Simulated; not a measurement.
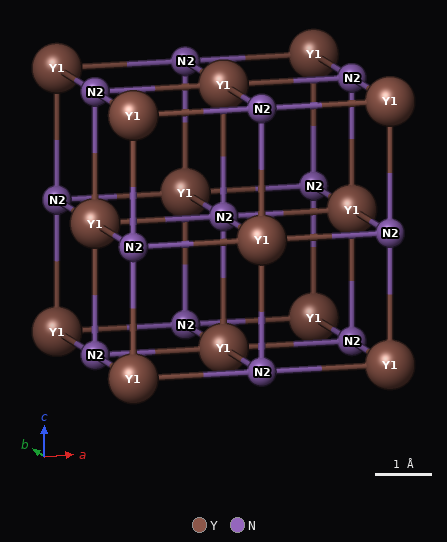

The structure (ball-and-stick view of the cell 4 times as large as that of the calculation, set on its symmetry axes, seen slightly off an axis; atoms are numbered from 1 in the order of the input).

## Run report: YN, single-point calculation

The run: single-point calculation of YN (2 atoms in the cell). Method and program: DFT, PBEsol, plane waves, PAW, no spin polarisation.

The structure derives from an entry of the Crystallography Open Database. Figures and captions count atoms from 1; the log counts them from 0 in places.

Input file
```yaml
crystal:
  lattice:
    - [0.0, 2.42799527031, 2.42799527031]
    - [2.42799527031, 0.0, 2.42799527031]
    - [2.42799527031, 2.42799527031, 0.0]
  atoms:
    - { symbol: "Y", position: [0.0, 0.0, 0.0] }
    - { symbol: "N", position: [0.5, 0.5, 0.5] }
kpoints:
  mp_grid: { grid: [12, 12, 12] }
scf:
  occupations: { method: fermi_dirac, width: 0.1 }
  algorithm: density_mixing
hamiltonian:
  xc: pbesol
  pseudopotentials: { kind: paw }
output:
  forces: true
  stress: true
  eigenvalues: true
  eigenstates:
    nscf_kmesh: { grid: [20, 20, 20] }
    de_dk: true
    e_range: [-14, 14]
  optics:
    e_range: [0, 20]
    de: 0.2
    sigma: 0.15
    bands: { spectra_wanted_up_to: 20 }
    nscf_kmesh: { grid: [20, 20, 20] }
    drude_damping: 0.2
checkpoint:
  write: ck
  write_wavefunctions: false
```

Hardware: 1 thread of Arm Neoverse V1, 24 GiB of memory available, shared host.

Command:
```bash
dft run input.yaml --threads 1 --pin off --max-ram 3072MiB --backend cpu --events-out ev --progress --plain --runs-dir out
```

The program's output
```
Engine: dft, aarch64-unknown-linux-gnu
Pseudopotentials: kind: paw
Pseudopotential: Y, paw, valence charge 11, recommended cutoff 420 eV (normal), Y.paw
Pseudopotential: N, paw, valence charge 5, recommended cutoff 420 eV (normal), N.paw
Functional definition: PBEsol
  exchange = pbesol_x
  correlation = pbesol_c
Crystal: 2 atoms, lattice volume = 28.627 Å³
Basis set: ecut = 420 eV, 537 PW (Γ), exchange–correlation on 48×48×48 points (8 copies of the dense FFT grid, shifted against one another)
Bands: 12, of which v1, the nominal top of the filled ones, is band 8 counted from 1 (7 counted from 0)
Symmetry: 48 space group operations
Space group: Fm-3m (ITA 225), of the structure as read, at distance tolerance 3.1e-5 Å
k-points: 72 of 1728
Non-local potential: Y, projectors of the file, l = 0: 3, l = 1: 2, l = 2: 2, l = 3: 1
Non-local potential: N, projectors of the file, l = 0: 2, l = 1: 2, l = 2: 1
PAW form: soft (Blöchl's): semilocal exchange-correlation on the pseudo side does not see the compensation charge
PAW frozen core: Y, regenerated for the run's functional, and the local potential with it (the file was generated under x = pbe(κ = 0.804, μ = 0.2195149727645171), c = pbe(β = 0.06672455060314922))
PAW frozen core: N, regenerated for the run's functional, and the local potential with it (the file was generated under x = pbe(κ = 0.804, μ = 0.2195149727645171), c = pbe(β = 0.06672455060314922))
PAW one-centre angular grid: Y, 590 points (default); XC on 64 Gauss nodes
PAW one-centre angular grid: N, 110 points (default); XC on 64 Gauss nodes
Initial density: superposition of atomic densities (neutral atoms: chi_scale 0, normalization atom), corrected by the library's trained network
Initial wavefunctions: pseudopotential atomic-orbital guess
Functional: x = pbesol(κ = 0.804, μ = 0.12345679012345678), c = pbesol(β = 0.046)
SCF iter   1: F=—  HF=-4177.257252 eV  |F-HF|=—  |Δ(HF+E_count)|=         —  Δρ=1.46e-2  dr2=7.16e-2  ethr=1.77e-3  ⟨swp⟩=5.1  Hψ=4457  notcnv=0
preconditioner: auto → none  [metal: Δε(μ)=0.018 eV  Ē_g=16.964 eV  σ=0.100 eV  W_gap=0.04  n_scr=8 (ndim 8)  ℏωp=26.0 eV  f_vac=0.000  D(μ)=0.08/eV (n_scr^D=0)  sad-step TF]
SCF iter   2: F=—  HF=-4177.247361 eV  |F-HF|=—  |Δ(HF+E_count)|=   9.89e-3  Δρ=8.09e-3  dr2=2.44e-2  ethr=4.48e-4  ⟨swp⟩=1.0  Hψ=1440  notcnv=0
SCF iter   3: F=—  HF=-4177.242482 eV  |F-HF|=—  |Δ(HF+E_count)|=   4.88e-3  Δρ=6.89e-4  dr2=7.01e-5  ethr=1.52e-4  ⟨swp⟩=2.0  Hψ=1055  notcnv=0
SCF iter   4: F=—  HF=-4177.242461 eV  |F-HF|=—  |Δ(HF+E_count)|=   2.12e-5  Δρ=9.88e-5  dr2=2.76e-6  ethr=4.38e-7  ⟨swp⟩=2.0  Hψ=1284  notcnv=0
SCF iter   5: F=—  HF=-4177.242461 eV  |F-HF|=—  |Δ(HF+E_count)|=   2.30e-7  Δρ=1.57e-5  dr2=3.66e-8  ethr=1.72e-8  ⟨swp⟩=2.4  Hψ=1412  notcnv=0
SCF iter   6: F=—  HF=-4177.242461 eV  |F-HF|=—  |Δ(HF+E_count)|=   4.75e-7  Δρ=2.02e-6  dr2=7.15e-10  ethr=2.29e-10  ⟨swp⟩=2.0  Hψ=1376  notcnv=0
SCF iter   7: F=-4177.242461 eV  HF=-4177.242461 eV  |F-HF|=9.09e-13  |Δ(HF+E_count)|=  9.09e-11  Δρ=9.79e-8  dr2=1.62e-12  ethr=1.00e-12  ⟨swp⟩=4.1  Hψ=3953  notcnv=0
SCF 1 converged in 7 iterations: F = -4177.242461 eV  dr2 = 1.62e-12
  greatest PAW one-centre occupation: 0.993 electrons in one spin orbital (limit 2), on the Y atom at site 0 (counted from 0), in its partial waves of l = 0
NSCF: frozen V_eff on 256 k-points
Optics k sum: 0 of 256 k-points
Optics k sum: 13 of 256 k-points
Optics k sum: 26 of 256 k-points
Optics k sum: 39 of 256 k-points
Optics k sum: 52 of 256 k-points
Optics k sum: 64 of 256 k-points
Optics k sum: 77 of 256 k-points
Optics k sum: 90 of 256 k-points
Optics k sum: 103 of 256 k-points
Optics k sum: 116 of 256 k-points
Optics k sum: 128 of 256 k-points
Optics k sum: 141 of 256 k-points
Optics k sum: 154 of 256 k-points
Optics k sum: 167 of 256 k-points
Optics k sum: 180 of 256 k-points
Optics k sum: 192 of 256 k-points
Optics k sum: 205 of 256 k-points
Optics k sum: 218 of 256 k-points
Optics k sum: 231 of 256 k-points
Optics k sum: 244 of 256 k-points
Optics k sum: 256 of 256 k-points
Optics k sum: 0 of 256 k-points
Optics k sum: 13 of 256 k-points
Optics k sum: 26 of 256 k-points
Optics k sum: 39 of 256 k-points
Optics k sum: 52 of 256 k-points
Optics k sum: 64 of 256 k-points
Optics k sum: 77 of 256 k-points
Optics k sum: 90 of 256 k-points
Optics k sum: 103 of 256 k-points
Optics k sum: 116 of 256 k-points
Optics k sum: 128 of 256 k-points
Optics k sum: 141 of 256 k-points
Optics k sum: 154 of 256 k-points
Optics k sum: 167 of 256 k-points
Optics k sum: 180 of 256 k-points
Optics k sum: 192 of 256 k-points
Optics k sum: 205 of 256 k-points
Optics k sum: 218 of 256 k-points
Optics k sum: 231 of 256 k-points
Optics k sum: 244 of 256 k-points
Optics k sum: 256 of 256 k-points
Optics k sum: 0 of 256 k-points
Optics k sum: 13 of 256 k-points
Optics k sum: 26 of 256 k-points
Optics k sum: 39 of 256 k-points
Optics k sum: 52 of 256 k-points
Optics k sum: 64 of 256 k-points
Optics k sum: 77 of 256 k-points
Optics k sum: 90 of 256 k-points
Optics k sum: 103 of 256 k-points
Optics k sum: 116 of 256 k-points
Optics k sum: 128 of 256 k-points
Optics k sum: 141 of 256 k-points
Optics k sum: 154 of 256 k-points
Optics k sum: 167 of 256 k-points
Optics k sum: 180 of 256 k-points
Optics k sum: 192 of 256 k-points
Optics k sum: 205 of 256 k-points
Optics k sum: 218 of 256 k-points
Optics k sum: 231 of 256 k-points
Optics k sum: 244 of 256 k-points
Optics k sum: 256 of 256 k-points
Optics k sum: 0 of 256 k-points
Optics k sum: 13 of 256 k-points
Optics k sum: 26 of 256 k-points
Optics k sum: 39 of 256 k-points
Optics k sum: 52 of 256 k-points
Optics k sum: 64 of 256 k-points
Optics k sum: 77 of 256 k-points
Optics k sum: 90 of 256 k-points
Optics k sum: 103 of 256 k-points
Optics k sum: 116 of 256 k-points
Optics k sum: 128 of 256 k-points
Optics k sum: 141 of 256 k-points
Optics k sum: 154 of 256 k-points
Optics k sum: 167 of 256 k-points
Optics k sum: 180 of 256 k-points
Optics k sum: 192 of 256 k-points
Optics k sum: 205 of 256 k-points
Optics k sum: 218 of 256 k-points
Optics k sum: 231 of 256 k-points
Optics k sum: 244 of 256 k-points
Optics k sum: 256 of 256 k-points
NSCF: frozen V_eff on 256 k-points
output.optics: what the bands over the 28 summed would add to eps1, eps2 and the energy-loss function is held between a lower and an upper bound (6 Lanczos steps). eps1, eps2 and their loss function (loss_summed_bands) are given on every row as the summed bands alone make them. Along an axis, on a row where the two bounds hold the loss function to about 1 % of the greater of itself and 0.5 % of |1/eps|, its cell (loss_completed) is given, with the completed eps1 and eps2 that it is formed of (a cell that is left empty reads nan in the table and null in the record). The two bounds hold it so along every axis on all 100 rows up to 20.000 eV. The run works to bound the rows up to 20.000 eV and no higher ones: a peak of the loss function over that energy may be left empty with no warning. To have the run work for it, set output.optics.bands.spectra_wanted_up_to to a higher energy. perfect_screening_sum, loss_f_sum_n_eff and, beside carriers, perfect_screening_limit are those of loss_summed_bands: over the bounded function the two sums would run over rows that are not all bounded, and lack what the bands left out lay past the top of the energy grid. Bounded is said of the bands left out alone, which are those that the basis at basis.ecutwfc holds: it says nothing of that cutoff, of the k-point mesh, of what the sum inside its cells errs by (eps2_relative_error), of the factors of all_electron_strengths, nor of how far the SCF is converged. The bands left out are taken at the k-points, and what their mean over the points' cells stands off that by is in neither bound: the run's estimate of it, which the test of a row counts in, is 0.01 % of |eps| at the most among the values given; where the mean stood off by over 0.5 % the points' spread read 0.1 to 3 times that
SCF converged after 7 iterations
Free energy (F): -4177.242461 eV
Harris-Foulkes:  -4177.242461 eV  (|F-HF|=9.09e-13)
Internal energy: -4177.240303 eV  (E = F + TS)
E sigma→0 (E₀):  -4177.241382 eV
Entropy (-TS):   -0.002158 eV (-1.079 meV/atom)
Fermi energy:    12.192543 eV
--- Per-component energies (eV) ---
  E_band       = -46.413507
  E_kinetic    = 437.396892
  E_local      = -594.397747  (includes V_loc(G=0)·N_el)
  E_nonlocal   = 96.563785
  E_hartree    = 182.302084
  E_xc         = -233.605690
  E_vxc        = -277.326436  (∫ρ·V_xc dr)
  E_paw        = -2895.465180  (= ΣΔE_a)
  E_vpaw       = -73.254291  (= ΣTr[D̂ρ^β])
  E_aug_tail   = 0.000094  (compensation charges beyond the density's cutoff)
  E_ewald      = -1170.211413
  E_core_change = 0.176872  (= ΣΔE_core)
  E_smearing   = -0.002158  (= −TS)
  E_closure    = -0.000000  (closes the sum)
  Σ components = -4177.242461   (vs F -4177.242461, Δ=0.00e0)
--- Forces (eV/Å), atoms counted from 1 ---
  atom   1  Y     -0.00000000     0.00000000    -0.00000000
  atom   2  N      0.00000000    -0.00000000     0.00000000
  max |Σ_I F_I| component: 1.70e-29 eV/Å
--- Stress (GPa, compression-positive) ---
       -0.002237      -0.000000      -0.000000
       -0.000000      -0.002237      -0.000000
        0.000000      -0.000000      -0.002237
  P = ⅓ Tr σ = -0.0022 GPa (-0.022 kbar)
--- Band table (eV; the first three rows and the last of 72) ---
  k-point 0: bands = ["-28.4651", "-8.1264", "-8.1264", "-8.1264", "-0.7914", "12.0998", "12.0998", "12.0998", "15.2332", "15.2332", "15.2332", "16.3760"]
  k-point 1: bands = ["-28.4562", "-8.2240", "-8.1325", "-8.1325", "-0.6597", "11.6361", "11.8454", "11.8454", "15.2920", "15.4122", "15.4122", "16.7920"]
  k-point 2: bands = ["-28.4319", "-8.4773", "-8.1492", "-8.1492", "-0.3093", "10.6557", "11.2808", "11.2808", "15.4343", "15.8975", "15.8975", "17.7507"]
  k-point 71: bands = ["-28.2875", "-8.7783", "-8.7783", "-8.5821", "0.1625", "9.8917", "10.5535", "10.5535", "16.1214", "16.1214", "19.6200", "20.2349"]
--- Fermi surface from the table of eigenstates not read: on its mesh, or on one of the eight of every second point, the electrons fill whole bands (an insulator's do; a metal wants a denser output.eigenstates.nscf_kmesh) ---
```

Results in brief

- outcome: converged
- space group (tolerance 0.01 Å): Fm-3m (225)
- electrons treated: 16
- free energy: −4177.2425 eV
- Fermi energy: 12.193 eV
- pressure: 0.00 GPa
- largest force (length of the vector): under 0.001 eV/Å
- wall time: 2 min
- peak memory: 0.89 GiB

Notes

Settings chosen away from the usual ones: scf.algorithm = "density_mixing". The program warns: the optical spectrum is taken on partly filled bands.
